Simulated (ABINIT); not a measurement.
**Run report: Na, optical-spectrum calculation**

System: Na (1 atom in the cell).
Method: Kohn-Sham DFT of a periodic cell, PBEsol, PseudoDojo NC SR PBEsol v0.4.1 standard, no spin polarisation (ABINIT 10.8.3).

The structure derives from an entry of the Crystallography Open Database.

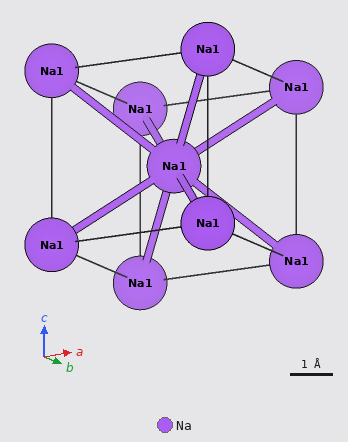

Figure 1. The structure (ball-and-stick view of the cell 2 times as large as that of the calculation, set on its symmetry axes, seen at an oblique angle; atoms are numbered from 1 in the order of the input). An atom can appear more than once, as a periodic image.

Input file
```
ndtset 3

pp_dirpath "./"
pseudos "Na.upf"

acell 3*1.0
rprim
    -4.0459036328     4.0459036328     4.0459036328
     4.0459036328    -4.0459036328     4.0459036328
     4.0459036328     4.0459036328    -4.0459036328
ntypat 1
znucl 11
natom 1
typat 1
xred
            0.0            0.0            0.0

ecut 38.0

ngkpt 12 12 12
nshiftk 2
shiftk
     0.2500000000     0.2500000000     0.2500000000
    -0.2500000000    -0.2500000000    -0.2500000000
istwfk *1

ixc -116133

occopt 4
tsmear 0.00367493

nstep 80

iomode 3
prteig 0
prtebands 0

nband1 9
tolvrs1 1.0e-12
prtden1 1
prtwf1 0
kptopt1 1

iscf2 -3
getden2 1
nband2 20
nbdbuf2 4
tolwfr2 1.0e-12
nstep2 120
prtden2 0
kptopt2 1

optdriver3 8
wfk_task3 "wfk_optics_fullbz"
getwfk3 2
nband3 16
kptopt3 1
prtevk3 1
inclvkb3 2
```

File optic.abi
```
&FILES
 ddkfile_1 = 'runo_DS3_1_EVK.nc',
 ddkfile_2 = 'runo_DS3_2_EVK.nc',
 ddkfile_3 = 'runo_DS3_3_EVK.nc',
 wfkfile = 'runo_DS3_WFK.nc'
/
&PARAMETERS
 broadening = 0.003675,
 domega = 0.002,
 maxomega = 0.8,
 scissor = 0.000000,
 tolerance = 0.002
/
&COMPUTATIONS
 num_lin_comp = 1,
 lin_comp = 11,
 num_nonlin_comp = 0
/
```

Hardware: 1 thread of Arm Neoverse V1, 24 GiB of memory available, shared host.

Run as:
```bash
abinit run.abi > log 2>&1
optic optic.abi > optic.log 2>&1
```

The program's output
```
.Version 10.8.3 of ABINIT
 DATASET    1 : space group Im -3 m (#229); Bravais cI (body-center cubic)
================================================================================
 Values of the parameters that define the memory need for DATASET  1.
     intxc =       0    ionmov =       0      iscf =       7    lmnmax =       4
     lnmax =       4     mgfft =      40  mpssoang =       2    mqgrid =    3001
     natom =       1  nloc_mem =       1    nspden =       1   nspinor =       1
    nsppol =       1      nsym =      48    n1xccc =       0    ntypat =       1
    occopt =       4   xclevel =       2
       mpw =        2987          nfft =       64000          nkpt =         112
================================================================================
================================================================================

 DATASET    2 : space group Im -3 m (#229); Bravais cI (body-center cubic)
================================================================================
 Values of the parameters that define the memory need for DATASET  2.
     intxc =       0    ionmov =       0      iscf =      -3    lmnmax =       4
     lnmax =       4     mgfft =      40  mpssoang =       2    mqgrid =    3001
     natom =       1  nloc_mem =       1    nspden =       1   nspinor =       1
    nsppol =       1      nsym =      48    n1xccc =       0    ntypat =       1
    occopt =       4   xclevel =       2
       mpw =        2987          nfft =       64000          nkpt =         112
================================================================================
================================================================================

 DATASET    3 : space group Im -3 m (#229); Bravais cI (body-center cubic)
================================================================================
 Values of the parameters that define the memory need for DATASET  3.
     intxc =       0    ionmov =       0      iscf =       7    lmnmax =       4
     lnmax =       4     mgfft =      40  mpssoang =       2    mqgrid =    3001
     natom =       1  nloc_mem =       1    nspden =       1   nspinor =       1
    nsppol =       1      nsym =      48    n1xccc =       0    ntypat =       1
    occopt =       4   xclevel =       2
       mpw =        2987          nfft =       64000          nkpt =         112
================================================================================
================================================================================

--------------------------------------------------------------------------------
------------- Echo of variables that govern the present computation ------------
--------------------------------------------------------------------------------
 -outvars: echo values of preprocessed input variables --------
            acell      1.0000000000E+00  1.0000000000E+00  1.0000000000E+00 Bohr
              amu      2.29897680E+01
             ecut      3.80000000E+01 Hartree
           getden1          0
           getden2          1
           getden3          0
           getwfk1          0
           getwfk2          0
           getwfk3          2
             iscf1          7
             iscf2         -3
             iscf3          7
              ixc     -116133
           jdtset        1    2    3
                       outvar_i_n : Printing only first  50 k-points.
         kptrlatt       12    0   12      0   12   12    -12  -12    0
          kptrlen      9.71016872E+01
            natom           1
            nband1          9
            nband2         20
            nband3         16
           nbdbuf1          0
           nbdbuf2          4
           nbdbuf3          0
           ndtset           3
            ngfft          40      40      40
             nkpt         112
            nstep1         80
            nstep2        120
            nstep3         80
             nsym          48
           ntypat           1
                       prtocc : prtvol=0, do not print more k-points.
                       prtocc : prtvol=0, do not print more k-points.
                       prtocc : prtvol=0, do not print more k-points.
           occopt           4
        optdriver1          0
        optdriver2          0
        optdriver3          8
           prtden1          1
           prtden2          0
           prtden3          1
        prtebands           0
           prteig           0
           prtevk1          0
           prtevk2          0
           prtevk3          1
            prtwf1          0
            prtwf2          1
            prtwf3          1
            rprim     -4.0459036328E+00  4.0459036328E+00  4.0459036328E+00
                       4.0459036328E+00 -4.0459036328E+00  4.0459036328E+00
                       4.0459036328E+00  4.0459036328E+00 -4.0459036328E+00
           shiftk      5.00000000E-01  5.00000000E-01 -5.00000000E-01
          spgroup         229
           tolvrs1     1.00000000E-12
           tolvrs2     0.00000000E+00
           tolvrs3     0.00000000E+00
           tolwfr1     0.00000000E+00
           tolwfr2     1.00000000E-12
           tolwfr3     0.00000000E+00
           tsmear      3.67493000E-03 Hartree
            typat      1
         wfk_task1          0
         wfk_task2          0
         wfk_task3          7
                       outvars : Printing only first  50 k-points.
            znucl       11.00000

================================================================================

 chkinp: Checking input parameters for consistency, jdtset=   1.

 chkinp: Checking input parameters for consistency, jdtset=   2.

 chkinp: Checking input parameters for consistency, jdtset=   3.

================================================================================
== DATASET  1 ==================================================================

--- !DatasetInfo
iteration_state: {dtset: 1, }
dimensions: {natom: 1, nkpt: 112, mband: 9, nsppol: 1, nspinor: 1, nspden: 1, mpw: 2987, }
cutoff_energies: {ecut:  38.0, pawecutdg:  -1.0, }
electrons: {nelect:   9.00000000E+00, charge:   0.00000000E+00, occopt:   4.00000000E+00, tsmear:   3.67493000E-03, }
meta: {optdriver: 0, ionmov: 0, optcell: 0, iscf: 7, paral_kgb: 0, }
...

 Real(R)+Recip(G) space primitive vectors, cartesian coordinates (Bohr,Bohr^-1):
 R(1)= -4.0459036  4.0459036  4.0459036  G(1)=  0.0000000  0.1235818  0.1235818
 R(2)=  4.0459036 -4.0459036  4.0459036  G(2)=  0.1235818  0.0000000  0.1235818
 R(3)=  4.0459036  4.0459036 -4.0459036  G(3)=  0.1235818  0.1235818  0.0000000
 Unit cell volume ucvol=  2.6491503E+02 bohr^3
 Angles (23,13,12)=  1.09471221E+02  1.09471221E+02  1.09471221E+02 degrees

 getcut: wavevector=  0.0000  0.0000  0.0000  ngfft=  40  40  40
         ecut(hartree)=     38.000   => boxcut(ratio)=   2.05825

--- Pseudopotential description ------------------------------------------------
- pspini: atom type   1  psp file is ./Na.upf
  11.00000   9.00000  180301                  znucl, zion, pspdat
12 -116133 1 -1 2016                          pspcod,pspxc,lmax,lloc,mmax
     nproj     2     2

   8.39626927E+01                                ecore*ucvol(ha*bohr**3)
--------------------------------------------------------------------------------

================================================================================

--- !BeginCycle
iteration_state: {dtset: 1, }
solver: {iscf: 7, nstep: 80, nline: 4, wfoptalg: 0, }
tolerances: {tolvrs: 1.00E-12, }
...

     iter   Etot(hartree)      deltaE(h)  residm     vres2
 ETOT  1  -45.615011733990    -4.562E+01 3.254E-01 6.451E-01
 ETOT  2  -45.631728291787    -1.672E-02 1.636E-03 5.391E-01
 ETOT  3  -45.631871061645    -1.428E-04 4.279E-04 9.814E-03
 ETOT  4  -45.631871576527    -5.149E-07 2.509E-04 7.629E-04
 ETOT  5  -45.631871662173    -8.565E-08 2.486E-05 2.049E-05
 ETOT  6  -45.631871662565    -3.926E-10 2.267E-05 3.835E-07
 ETOT  7  -45.631871662622    -5.650E-11 1.573E-05 2.917E-09
 ETOT  8  -45.631871662619     3.254E-12 6.785E-06 1.875E-11
 ETOT  9  -45.631871662625    -6.601E-12 1.508E-05 2.605E-14

 At SCF step    9       vres2   =  2.61E-14 < tolvrs=  1.00E-12 =>converged.

 Cartesian components of stress tensor (hartree/bohr^3)
  sigma(1 1)=  2.99049072E-05  sigma(3 2)=  0.00000000E+00
  sigma(2 2)=  2.99049072E-05  sigma(3 1)=  0.00000000E+00
  sigma(3 3)=  2.99049072E-05  sigma(2 1)=  0.00000000E+00

--- !ResultsGS
iteration_state: {dtset: 1, }
comment   : Summary of ground state results
lattice_vectors:
- [ -4.0459036,   4.0459036,   4.0459036, ]
- [  4.0459036,  -4.0459036,   4.0459036, ]
- [  4.0459036,   4.0459036,  -4.0459036, ]
lattice_lengths: [   7.00771,    7.00771,    7.00771, ]
lattice_angles: [109.471, 109.471, 109.471, ] # degrees, (23, 13, 12)
lattice_volume:   2.6491503E+02
convergence: {deltae: -6.601E-12, res2:  2.605E-14, residm:  1.508E-05, diffor: null, }
etotal    :  -4.56318717E+01
entropy   :   0.00000000E+00
fermie    :   1.76799079E-02
cartesian_stress_tensor: # hartree/bohr^3
- [  2.99049072E-05,   0.00000000E+00,   0.00000000E+00, ]
- [  0.00000000E+00,   2.99049072E-05,   0.00000000E+00, ]
- [  0.00000000E+00,   0.00000000E+00,   2.99049072E-05, ]
pressure_GPa:  -8.7983E-01
xred      :
- [  0.0000E+00,   0.0000E+00,   0.0000E+00, Na]
cartesian_forces: # hartree/bohr
- [ -0.00000000E+00,  -0.00000000E+00,  -0.00000000E+00, ]
force_length_stats: {min:   0.00000000E+00, max:   0.00000000E+00, mean:   0.00000000E+00, }
...

 Integrated electronic density in atomic spheres:
 ------------------------------------------------
 Atom  Sphere_radius  Integrated_density
    1        2.00000          7.93523184
================================================================================

 ----iterations are completed or convergence reached----

 Mean square residual over all n,k,spin=   15.315E-09; max=  15.083E-06
 reduced coordinates (array xred) for    1 atoms
       0.000000000000      0.000000000000      0.000000000000
 rms dE/dt=  0.0000E+00; max dE/dt=  0.0000E+00; dE/dt below (all hartree)
    1       0.000000000000      0.000000000000      0.000000000000

 cartesian coordinates (angstrom) at end:
    1      0.00000000000000     0.00000000000000     0.00000000000000

 cartesian forces (hartree/bohr) at end:
    1     -0.00000000000000    -0.00000000000000    -0.00000000000000
 frms,max,avg= 0.0000000E+00 0.0000000E+00   0.000E+00  0.000E+00  0.000E+00 h/b

 cartesian forces (eV/Angstrom) at end:
    1     -0.00000000000000    -0.00000000000000    -0.00000000000000
 frms,max,avg= 0.0000000E+00 0.0000000E+00   0.000E+00  0.000E+00  0.000E+00 e/A
 length scales=  1.000000000000  1.000000000000  1.000000000000 bohr
              =  0.529177210544  0.529177210544  0.529177210544 angstroms
 Fermi (or HOMO) energy (hartree) =   0.01768   Average Vxc (hartree)=  -0.23266
 Eigenvalues (hartree) for nkpt= 112  k points:
 kpt#   1, nband=  9, wtk=  0.00231, kpt= -0.0208 -0.0208  0.0625 (reduced coord)
  -1.92336   -0.89720   -0.89718   -0.89718   -0.09717    0.41637    0.41637    0.42451
   0.45934
      occupation numbers for kpt#   1
   2.00000    2.00000    2.00000    2.00000    2.00000    0.00000    0.00000    0.00000
   0.00000
 prteigrs : prtvol=0 or 1, do not print more k-points.

--- !EnergyTerms
iteration_state     : {dtset: 1, }
comment             : Components of total free energy in Hartree
kinetic             :  2.77435602250671E+01
hartree             :  2.05297936992426E+01
xc                  : -6.72870166691628E+00
Ewald energy        : -1.82145903711380E+01
psp_core            :  3.16941977732566E-01
local_psp           : -5.44722871236177E+01
non_local_psp       : -1.48065815467195E+01
internal            : -4.56318648063492E+01
'-kT*entropy'       : -6.85627613138544E-06
total_energy        : -4.56318716626253E+01
total_energy_eV     : -1.24170648493873E+03
band_energy         : -9.26088516890099E+00
...

 Cartesian components of stress tensor (hartree/bohr^3)
  sigma(1 1)=  2.99049072E-05  sigma(3 2)=  0.00000000E+00
  sigma(2 2)=  2.99049072E-05  sigma(3 1)=  0.00000000E+00
  sigma(3 3)=  2.99049072E-05  sigma(2 1)=  0.00000000E+00

-Cartesian components of stress tensor (GPa)         [Pressure= -8.7983E-01 GPa]
- sigma(1 1)=  8.79832745E-01  sigma(3 2)=  0.00000000E+00
- sigma(2 2)=  8.79832745E-01  sigma(3 1)=  0.00000000E+00
- sigma(3 3)=  8.79832745E-01  sigma(2 1)=  0.00000000E+00

================================================================================
== DATASET  2 ==================================================================

--- !DatasetInfo
iteration_state: {dtset: 2, }
dimensions: {natom: 1, nkpt: 112, mband: 20, nsppol: 1, nspinor: 1, nspden: 1, mpw: 2987, }
cutoff_energies: {ecut:  38.0, pawecutdg:  -1.0, }
electrons: {nelect:   9.00000000E+00, charge:   0.00000000E+00, occopt:   4.00000000E+00, tsmear:   3.67493000E-03, }
meta: {optdriver: 0, ionmov: 0, optcell: 0, iscf: -3, paral_kgb: 0, }
...

 mkfilename : getden/=0, take file _DEN from output of DATASET   1.

 Real(R)+Recip(G) space primitive vectors, cartesian coordinates (Bohr,Bohr^-1):
 R(1)= -4.0459036  4.0459036  4.0459036  G(1)=  0.0000000  0.1235818  0.1235818
 R(2)=  4.0459036 -4.0459036  4.0459036  G(2)=  0.1235818  0.0000000  0.1235818
 R(3)=  4.0459036  4.0459036 -4.0459036  G(3)=  0.1235818  0.1235818  0.0000000
 Unit cell volume ucvol=  2.6491503E+02 bohr^3
 Angles (23,13,12)=  1.09471221E+02  1.09471221E+02  1.09471221E+02 degrees

 getcut: wavevector=  0.0000  0.0000  0.0000  ngfft=  40  40  40
         ecut(hartree)=     38.000   => boxcut(ratio)=   2.05825
--------------------------------------------------------------------------------

================================================================================

--- !BeginCycle
iteration_state: {dtset: 2, }
solver: {iscf: -3, nstep: 120, nline: 4, wfoptalg: 0, }
tolerances: {tolwfr: 1.00E-12, }
...

     iter   Etot(hartree)      deltaE(h)  residm     vres2
 Non-SCF case, kpt    1 ( -0.02083 -0.02083  0.06250), residuals and eigenvalues=
  4.07E-13  1.77E-13  9.20E-13  1.05E-13  4.20E-13  2.84E-13  3.50E-13  6.71E-14
  1.99E-13  8.41E-14  4.36E-14  7.13E-14  7.82E-13  1.35E-13  9.10E-13  8.45E-13
  2.37E-13  6.84E-13  8.61E-12  1.13E-07
 -1.9234E+00 -8.9720E-01 -8.9718E-01 -8.9718E-01 -9.7173E-02  4.1637E-01
  4.1637E-01  4.2451E-01  4.5934E-01  4.5934E-01  4.9111E-01  4.9809E-01
  4.9809E-01  5.0755E-01  5.2739E-01  5.2739E-01  7.2071E-01  9.7404E-01
  9.7404E-01  1.0720E+00
 prteigrs : prtvol=0 or 1, do not print more k-points.

--- !ResultsGS
iteration_state: {dtset: 2, }
comment   : Summary of ground state results
lattice_vectors:
- [ -4.0459036,   4.0459036,   4.0459036, ]
- [  4.0459036,  -4.0459036,   4.0459036, ]
- [  4.0459036,   4.0459036,  -4.0459036, ]
lattice_lengths: [   7.00771,    7.00771,    7.00771, ]
lattice_angles: [109.471, 109.471, 109.471, ] # degrees, (23, 13, 12)
lattice_volume:   2.6491503E+02
convergence: {deltae:  0.000E+00, res2:  0.000E+00, residm:  9.956E-13, diffor:  0.000E+00, }
etotal    :  -4.56318717E+01
entropy   :   0.00000000E+00
fermie    :   1.76799087E-02
cartesian_stress_tensor: null
pressure_GPa: null
xred      :
- [  0.0000E+00,   0.0000E+00,   0.0000E+00, Na]
cartesian_forces: null
force_length_stats: {min: null, max: null, mean: null, }
...

 Integrated electronic density in atomic spheres:
 ------------------------------------------------
 Atom  Sphere_radius  Integrated_density
    1        2.00000          7.93523184
================================================================================

 ----iterations are completed or convergence reached----

 Mean square residual over all n,k,spin=   31.534E-14; max=  99.560E-14
 reduced coordinates (array xred) for    1 atoms
       0.000000000000      0.000000000000      0.000000000000

 cartesian coordinates (angstrom) at end:
    1      0.00000000000000     0.00000000000000     0.00000000000000
 length scales=  1.000000000000  1.000000000000  1.000000000000 bohr
              =  0.529177210544  0.529177210544  0.529177210544 angstroms
 Eigenvalues (hartree) for nkpt= 112  k points:
 kpt#   1, nband= 20, wtk=  0.00231, kpt= -0.0208 -0.0208  0.0625 (reduced coord)
  -1.92336   -0.89720   -0.89718   -0.89718   -0.09717    0.41637    0.41637    0.42451
   0.45934    0.45934    0.49111    0.49809    0.49809    0.50755    0.52739    0.52739
   0.72071    0.97404    0.97404    1.07196
      occupation numbers for kpt#   1
   2.00000    2.00000    2.00000    2.00000    2.00000    0.00000    0.00000    0.00000
   0.00000    0.00000    0.00000    0.00000    0.00000    0.00000    0.00000    0.00000
   0.00000    0.00000    0.00000    0.00000
 prteigrs : prtvol=0 or 1, do not print more k-points.

--- !EnergyTerms
iteration_state     : {dtset: 2, }
comment             : Components of total free energy in Hartree
kinetic             :  2.77435605024882E+01
hartree             :  2.05297936992426E+01
xc                  : -6.72870166691628E+00
Ewald energy        : -1.82145903711380E+01
psp_core            :  3.16941977732566E-01
local_psp           : -5.44722871236177E+01
non_local_psp       : -1.48065816875740E+01
internal            : -4.56318646697826E+01
'-kT*entropy'       : -6.85627613189064E-06
total_energy        : -4.56318715260587E+01
...

--- !EnergyTermsDC
iteration_state     : {dtset: 2, }
comment             : '"Double-counting" decomposition of free energy'
band_energy         : -9.26088515133042E+00
Ewald energy        : -1.82145903711380E+01
psp_core            :  3.16941977732566E-01
xc_dc               : -1.84733312616097E+01
internal            : -4.56318648063456E+01
'-kT*entropy'       : -6.85627613189064E-06
total_energy_dc     : -4.56318716626217E+01
...

================================================================================
== DATASET  3 ==================================================================

--- !DatasetInfo
iteration_state: {dtset: 3, }
dimensions: {natom: 1, nkpt: 112, mband: 16, nsppol: 1, nspinor: 1, nspden: 1, mpw: 2987, }
cutoff_energies: {ecut:  38.0, pawecutdg:  -1.0, }
electrons: {nelect:   9.00000000E+00, charge:   0.00000000E+00, occopt:   4.00000000E+00, tsmear:   3.67493000E-03, }
meta: {optdriver: 8, wfk_task: 7, }
...

 mkfilename : getwfk/=0, take file _WFK from output of DATASET   2.

--------------------------------------------------------------------------------

 Computation of velocity matrix elements (DDK)

 Parameters extracted from the Abinit header:
    ecut:     38.0
    nkpt:    3456
    mband:   20
    nsppol:  1
    nspinor: 1
    useylm:  0
    inclvkb: 2
    bmin: 1, bmax: 20
    Computing diagonal and off-diagonal matrix elements
    Between band index bmin: 1, bmax: 20

== END DATASET(S) ==============================================================
================================================================================

 -outvars: echo values of variables after computation  --------
            acell      1.0000000000E+00  1.0000000000E+00  1.0000000000E+00 Bohr
           etotal1    -4.5631871663E+01
           etotal2    -4.5631871663E+01
           etotal3     0.0000000000E+00
            fcart1    -0.0000000000E+00 -0.0000000000E+00 -0.0000000000E+00
            fcart3     0.0000000000E+00  0.0000000000E+00  0.0000000000E+00
            rprim     -4.0459036328E+00  4.0459036328E+00  4.0459036328E+00
                       4.0459036328E+00 -4.0459036328E+00  4.0459036328E+00
                       4.0459036328E+00  4.0459036328E+00 -4.0459036328E+00
           strten1     2.9904907156E-05  2.9904907156E-05  2.9904907156E-05
                       0.0000000000E+00  0.0000000000E+00  0.0000000000E+00
           strten3     0.0000000000E+00  0.0000000000E+00  0.0000000000E+00
                       0.0000000000E+00  0.0000000000E+00  0.0000000000E+00
 Calculation completed.
```

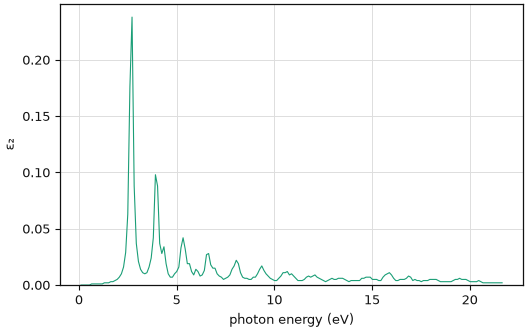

Figure 2. Imaginary part of the dielectric function (first component that the program prints). The highest peak, 0.2, lies at 2.72 eV.

Summary

```tsv
quantity	value
outcome	converged
space group (tolerance 0.01 Å)	Im-3m (229)
electrons treated	9
free energy	−1241.7065 eV
Fermi energy	0.481 eV
pressure	−0.88 GPa
largest force (length of the vector)	under 0.001 eV/Å
wall time	3.6 min
peak memory	3.4 GiB
```

Remarks

Points of doubt noted for this run: cutoff too low for stress; no intraband term.
